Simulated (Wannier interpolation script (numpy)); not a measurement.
# Fe: anomalous Hall effect against filling

Fe, cubic, space group Im3̄m (No. 229); a = 2.840 Å. The ferromagnetic state has a spin moment of 2.24 μB an atom. PBE with spin–orbit coupling in the unnamed code, Wannier interpolation from 7 × 7 × 7 to 126 × 126 × 126 k-points, with Fermi occupations at 300 K. Moments lie along a face diagonal of the cube. The conductivity is counted along the magnetisation, which points against the majority spins.

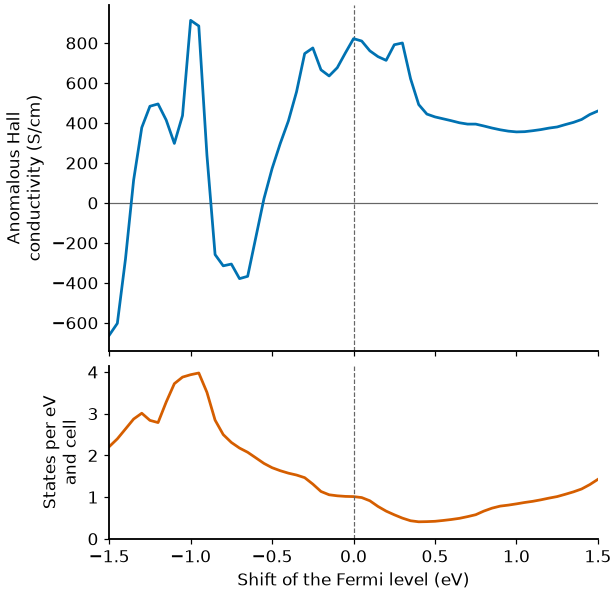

The anomalous Hall conductivity of the neutral crystal, at zero shift, is 822 S/cm. Within 0.1 eV to either side it lies between 676 and 822 S/cm. The sign changes at about −1.35, −0.90 and −0.55 eV. The curve lies farthest from zero at −1.00 eV, with 913 S/cm. Other potentials or Wannier functions can move such values by a tenth or more. Small kinks in the curve can come from the finite mesh. The lower panel shows the density of states on the same axis. About 1030 S/cm is measured for bulk iron, as quoted by X. Wang and co-workers, arXiv:0708.0858 (2007), who compute 753 S/cm with moments along a cube edge. The value here has the measured sign and is 0.8 times the measured size. The horizontal axis shifts the Fermi level through fixed bands, a rough stand-in for doping or alloying. What impurities add to the effect isn't part of this sum.

The value at the Fermi level (S/cm) on finer and finer k meshes:

```
           mesh  at 0 K  at 300 K
   42 × 42 × 42     812       785
   84 × 84 × 84     804       809
126 × 126 × 126     894       821
```

Run time: 3 min on 4 threads of Arm Neoverse N1, shared host (Wannier interpolation script, sums over meshes up to 126×126×126, PBE, spin-orbit, Fe, 1 atom, k-mesh 7×7×7, cutoff 980 eV). The earlier runs whose files it reads are not counted.
